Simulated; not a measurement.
# CoH: crystal structure

CoH in the cubic space group Fm3̄m; a = 3.650 Å. The picture shows the structure after relaxing cell and atoms with PBEsol.

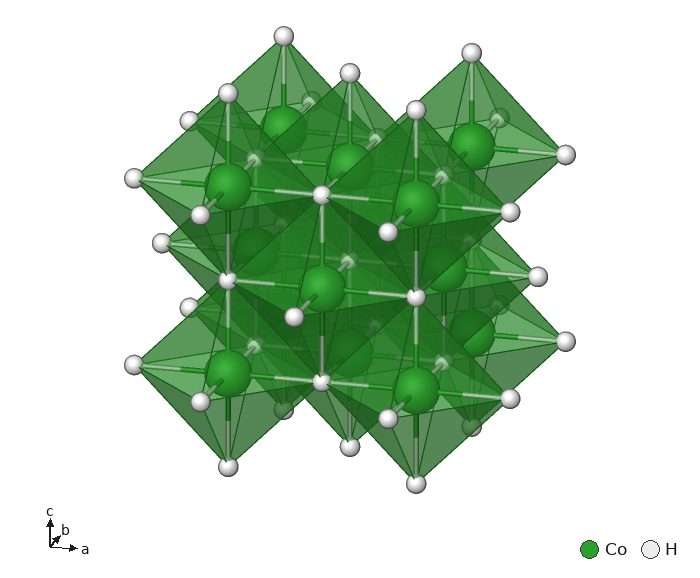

The Co atoms sit inside the shaded polyhedra. The frame is the conventional cell. Atoms beyond the cell are drawn where they complete the neighbours of those inside.

Around each Co lie six H, at the corners of a regular octahedron, 1.82 Å away. The CoH₆ octahedra share edges and corners with one another. Each H is bound to six Co. The bonds link all atoms into one three-dimensional net.

With 4 formula units in a cell of 48.6 Å³ the density is 8.19 g/cm³. The run says nothing on whether this crystal structure is the stable one.

Run time: 20 s on 1 thread of Intel Xeon Platinum 8488C (Sapphire Rapids), shared host (cell relaxation, PBEsol, spin-polarised, CoH, 2 atoms, k-mesh 18×18×18, cutoff 420 eV).
